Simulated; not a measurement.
## Single-point calculation, with input and output: GaP

- system: GaP (4 atoms in the cell)
- method: DFT PBEsol, scalar-relativistic, plane waves, PAW, no spin polarisation

The structure was made by swapping elements on the sites of another compound; it need not be a known phase. It belongs to a series of runs on one base structure; here: Al replaced by Ga, lengths x 1.003, a random strain and shift of atoms within the space group. Figures and captions count atoms from 1; the log counts them from 0 in places.

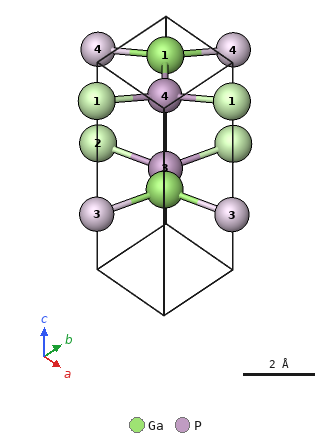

The structure (ball-and-stick view of the cell of the calculation, seen at an oblique angle; neighbours outside the cell are drawn fainter; atoms are numbered from 1 in the order of the input).

### Input file
```yaml
crystal:
  lattice:
    - [3.8304199166, 0.0, 0.0]
    - [-1.9152099583, 3.3172409549, 0.0]
    - [0.0, 0.0, 6.3825463819]
  atoms:
    - { symbol: Ga, position: [0.33333333, 0.66666667, -0.0393542029] }
    - { symbol: Ga, position: [0.66666667, 0.33333333, 0.4606457971] }
    - { symbol: P, position: [0.33333333, 0.66666667, 0.4143542029] }
    - { symbol: P, position: [0.66666667, 0.33333333, 0.9143542029] }
basis:
  ecutwfc: 420
kpoints:
  mp_grid: { grid: [6, 6, 4] }
hamiltonian:
  xc: pbesol
scf:
  occupations: { method: gaussian, width: 0.1 }
output:
  forces: true
  stress: true
  eigenvalues: true
```

Run on 1 thread of an x86-64 CPU, shared host.

Launched with:
```bash
dft run input.yaml --threads 1 --pin off --max-ram 1331MiB --backend cpu --events-out ev --progress --plain --runs-dir out
```

### Log
```
Engine: dft, x86_64-unknown-linux-gnu
Pseudopotentials: kind: paw
Pseudopotential: Ga, paw, valence charge 13, recommended cutoff 420 eV (normal), Ga.paw
Pseudopotential: P, paw, valence charge 5, recommended cutoff 420 eV (normal), P.paw
Functional definition: PBEsol
  exchange = pbesol_x
  correlation = pbesol_c
Crystal: 4 atoms, lattice volume = 81.099 Å³
Basis set: ecut = 420 eV, 1605 PW (Γ), exchange–correlation on 54×54×90 points (8 copies of the dense FFT grid, shifted against one another)
Bands: 22, of which v1, the nominal top of the filled ones, is band 18 counted from 1 (17 counted from 0)
Symmetry: 12 space group operations
Space group: P63mc (ITA 186), of the structure as read, at distance tolerance 4.3e-5 Å
k-points: 21 of 144 (time reversal used)
Non-local potential: Ga, projectors of the file, l = 0: 2, l = 1: 2, l = 2: 3, l = 3: 1
Non-local potential: P, projectors of the file, l = 0: 2, l = 1: 2, l = 2: 2
PAW form: soft (Blöchl's): semilocal exchange-correlation on the pseudo side does not see the compensation charge
PAW frozen core: Ga, regenerated for the run's functional, and the local potential with it (the file was generated under x = pbe(κ = 0.804, μ = 0.2195149727645171), c = pbe(β = 0.06672455060314922))
PAW frozen core: P, regenerated for the run's functional, and the local potential with it (the file was generated under x = pbe(κ = 0.804, μ = 0.2195149727645171), c = pbe(β = 0.06672455060314922))
PAW one-centre angular grid: Ga, 590 points (default); XC on 64 Gauss nodes
PAW one-centre angular grid: P, 110 points (default); XC on 64 Gauss nodes
Initial density: superposition of atomic densities (neutral atoms: chi_scale 0, normalization atom), corrected by the library's trained network
Initial wavefunctions: pseudopotential atomic-orbital guess
Functional: x = pbesol(κ = 0.804, μ = 0.12345679012345678), c = pbesol(β = 0.046)
SCF iter   1: F=—  HF=-8966.804773 eV  |F-HF|=—  |Δ(HF+E_count)|=         —  Δρ=4.01e-3  dr2=1.87e-2  ethr=1.77e-3  ⟨swp⟩=6.1  Hψ=2248  notcnv=0
preconditioner: auto → Resta (q_TF=auto, 2.383 Å⁻¹)  ε∞=4.2  [insulator: Δε(μ)=0.203 eV  Ē_g=13.852 eV  σ=0.100 eV  W_gap=0.61  n_scr=22 (ndim 8)  ℏωp=24.7 eV  f_vac=0.028  D(μ)=0.30/eV (n_scr^D=0)  ε∞_Penn≈4.2]
SCF iter   2: F=—  HF=-8966.799366 eV  |F-HF|=—  |Δ(HF+E_count)|=   5.41e-3  Δρ=1.61e-3  dr2=3.31e-3  ethr=5.18e-5  ⟨swp⟩=3.0  Hψ=1103  notcnv=0
SCF iter   3: F=—  HF=-8966.798692 eV  |F-HF|=—  |Δ(HF+E_count)|=   6.73e-4  Δρ=4.66e-4  dr2=2.23e-4  ethr=9.19e-6  ⟨swp⟩=2.0  Hψ=619  notcnv=0
SCF iter   4: F=—  HF=-8966.798645 eV  |F-HF|=—  |Δ(HF+E_count)|=   4.75e-5  Δρ=2.39e-4  dr2=5.54e-5  ethr=6.21e-7  ⟨swp⟩=2.1  Hψ=807  notcnv=0
SCF iter   5: F=—  HF=-8966.798660 eV  |F-HF|=—  |Δ(HF+E_count)|=   1.48e-5  Δρ=5.14e-5  dr2=2.96e-6  ethr=1.54e-7  ⟨swp⟩=2.0  Hψ=830  notcnv=0
SCF iter   6: F=—  HF=-8966.798662 eV  |F-HF|=—  |Δ(HF+E_count)|=   2.76e-6  Δρ=1.45e-5  dr2=2.45e-7  ethr=8.23e-9  ⟨swp⟩=2.9  Hψ=904  notcnv=0
SCF iter   7: F=-8966.798663 eV  HF=-8966.798663 eV  |F-HF|=1.32e-8  |Δ(HF+E_count)|=   4.29e-7  Δρ=2.73e-6  dr2=6.55e-9  ethr=2.78e-10  ⟨swp⟩=7.1  Hψ=2151  notcnv=0
SCF 1 converged in 7 iterations: F = -8966.798663 eV  dr2 = 6.55e-9
  greatest PAW one-centre occupation: 0.995 electrons in one spin orbital (limit 2), on the Ga atom at site 0 (counted from 0), in its partial waves of l = 2
SCF converged after 7 iterations
Free energy (F): -8966.798663 eV
Harris-Foulkes:  -8966.798663 eV  (|F-HF|=1.32e-8)
Internal energy: -8966.797376 eV  (E = F + TS)
E sigma→0 (E₀):  -8966.798019 eV
Entropy (-TS):   -0.001287 eV (-0.322 meV/atom)
Fermi energy:    7.607917 eV
--- Per-component energies (eV) ---
  E_band       = -128.855959
  E_kinetic    = 374.475721
  E_local      = -4442.029988  (includes V_loc(G=0)·N_el)
  E_nonlocal   = 920.199459
  E_hartree    = 2046.686851
  E_xc         = -260.273945
  E_vxc        = -239.114454  (∫ρ·V_xc dr)
  E_paw        = -5006.262045  (= ΣΔE_a)
  E_vpaw       = -835.760151  (= ΣTr[D̂ρ^β])
  E_aug_tail   = -0.000236  (compensation charges beyond the density's cutoff)
  E_ewald      = -2601.411339
  E_core_change = 1.818148  (= ΣΔE_core)
  E_smearing   = -0.001287  (= −TS)
  E_closure    = 0.000000  (closes the sum)
  Σ components = -8966.798663   (vs F -8966.798663, Δ=0.00e0)
--- Forces (eV/Å), atoms counted from 1 ---
  atom   1  Ga     0.00000000    -0.00000000     1.35058038
  atom   2  Ga     0.00000000     0.00000000     1.35058038
  atom   3  P     -0.00000000    -0.00000000    -1.35057180
  atom   4  P     -0.00000000     0.00000000    -1.35057180
  max |Σ_I F_I| component: 1.72e-5 eV/Å
--- Stress (GPa, compression-positive) ---
        8.102627       0.000000       0.000000
        0.000000       8.102627       0.000000
        0.000000       0.000000      -2.983797
  P = ⅓ Tr σ = 4.4072 GPa (44.072 kbar)
--- Band table (eV; the first three rows and the last of 21) ---
  k-point 0: bands = ["-8.0419", "-7.9783", "-7.9204", "-7.9204", "-7.9180", "-7.9180", "-7.7998", "-7.7998", "-7.7804", "-7.7804", "-5.5849", "-4.0578", "1.7169", "5.5173", "5.5173", "6.3529", "6.3529", "7.5268", "7.6132", "9.0779", "10.6672", "10.6672"]
  k-point 1: bands = ["-8.0328", "-7.9878", "-7.9204", "-7.9204", "-7.9186", "-7.9186", "-7.7966", "-7.7966", "-7.7829", "-7.7829", "-5.4168", "-4.3657", "2.3973", "5.6255", "5.6255", "6.1079", "6.2139", "6.2139", "7.8164", "9.1879", "10.7882", "10.7882"]
  k-point 2: bands = ["-8.0106", "-8.0106", "-7.9198", "-7.9198", "-7.9198", "-7.9198", "-7.7895", "-7.7895", "-7.7895", "-7.7895", "-4.9542", "-4.9542", "4.0588", "4.0588", "5.9044", "5.9044", "5.9044", "5.9044", "8.4135", "8.4135", "11.1475", "11.1475"]
  k-point 20: bands = ["-8.0041", "-8.0041", "-7.8650", "-7.8650", "-7.8621", "-7.8621", "-7.8054", "-7.8054", "-7.8012", "-7.8012", "-2.7320", "-2.7320", "-0.1345", "-0.1345", "2.4655", "2.4655", "6.3468", "6.3468", "9.0414", "9.0414", "12.3836", "12.3836"]
```

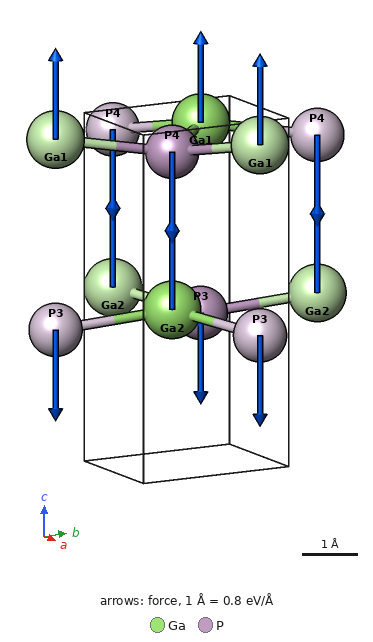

Forces on the atoms as blue arrows (ball-and-stick view of the cell of the calculation, seen slightly off an axis; neighbours outside the cell are drawn fainter; atoms are numbered from 1 in the order of the input). The largest act on Ga1, Ga2 (1.35 eV/Å); P3, P4 (1.35 eV/Å). The geometry is not a stationary point of this energy.

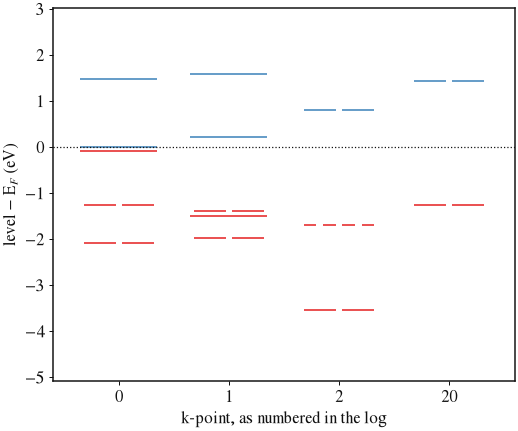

Kohn–Sham levels near the Fermi level (dotted) at the few k-points that the log prints; levels within 0.02 eV of each other stand side by side. Among these points the highest filled and lowest empty levels are 0.09 eV apart, which is the gap on the mesh.

### Summary

| quantity | value |
| --- | --- |
| outcome | converged |
| space group (tolerance 0.01 Å) | P6₃mc (186) |
| electrons treated | 36 |
| free energy | −8966.7987 eV |
| Fermi energy | 7.608 eV |
| gap on the k-point mesh | 0.09 eV |
| pressure | 4.41 GPa |
| largest force (length of the vector) | 1.351 eV/Å |
| wall time | 23 s (CPU time 9.7 s; the host was busy) |
| peak memory | 0.33 GiB |
